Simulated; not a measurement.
## Run report: C2H3Si (charge −1), single-point calculation

- system: C2H3Si, charge −1
- method: RKS r2SCAN-D4/def2-TZVPPD

The geometry comes from this level: PBE0-D4/def2-TZVPD.

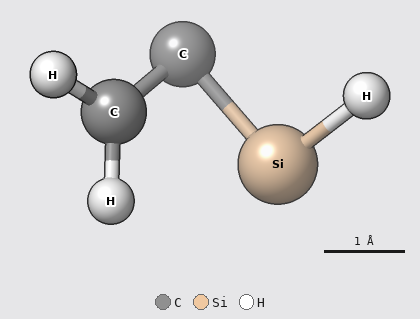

*The input geometry (ball-and-stick view, seen at a tilt).*

Input file
```yaml
crystal:
  periodic: [false, false, false]
  atoms:
    - {symbol: C, position_ang: [0.451302, -0.939668, 1.041726]}
    - {symbol: Si, position_ang: [-0.644070, -1.594324, -0.301140]}
    - {symbol: C, position_ang: [0.425509, 0.235106, 0.339404]}
    - {symbol: H, position_ang: [-1.839671, -1.988244, 0.614873]}
    - {symbol: H, position_ang: [0.307215, 0.361484, -0.772228]}
    - {symbol: H, position_ang: [0.484440, 1.222049, 0.824712]}
basis:
  gaussian: {orbitals: "def2-TZVPPD.json"}
total_charge: -1
hamiltonian: {xc: r2scan, dispersion: d4}
```

Machine: 2 threads of Arm Neoverse V2, 23 GiB of memory available, shared host.

Launch command:
```bash
dft run in.yaml --threads 2 --pin off --events-out ev --progress --plain --max-ram 4352MiB
```

What the program printed
```
Functional definition: r2SCAN
  name "r2SCAN"
  cite "Furness, Kaplan, Ning, Perdew & Sun, J. Phys. Chem. Lett. 11, 8208 (2020) doi:10.1021/acs.jpclett.0c02405"
  cite "Furness, Kaplan, Ning, Perdew & Sun, J. Phys. Chem. Lett. 11, 9248 (2020) doi:10.1021/acs.jpclett.0c03077"
  parent r2scan
  parameter k0 = 0.174
  parameter k1 = 0.065
  parameter a1 = 4.9479
  exchange = r2scan_x(k0 = k0, k1 = k1, a1 = a1)
  correlation = r2scan_c
830 factors; their error is unknown
mean field evaluation 1: about -9992.5244 eV, gradient 3.4e1 eV
mean field evaluation 2: about -9963.8629 eV, gradient 8.9e1 eV
mean field evaluation 4: about -9995.7052 eV, gradient 8.3e0 eV
mean field evaluation 8: about -9995.8748 eV, gradient 2.0e-1 eV
mean field evaluation 16: about -9995.8511 eV, gradient 5.9e-4 eV
mean field -9995.85109051 eV, -367.3407521451 hartree, gradient 2.4e-5 eV, S^2 0.000000; 0 other end points of the search recorded, 0 dependent functions left out
reference -9995.85110472 eV, -367.3407526673 hartree; 15, 15 occupied and 158, 158 virtual orbitals, 830 factors
Total energy: -9995.88235425 eV, -367.3419010664 hartree
```

Key numbers

```json
{"quantity": "outcome", "value": "converged"}
{"quantity": "total energy", "value": "−9995.8824 eV"}
{"quantity": "mean-field energy", "value": "−9995.8511 eV"}
{"quantity": "dispersion energy", "value": "−0.0312 eV"}
{"quantity": "SCF solution under orbital rotations", "value": "stable"}
{"quantity": "wall time", "value": "3.2 s (CPU time 5.9 s)"}
{"quantity": "peak memory", "value": "0.18 GiB"}
```
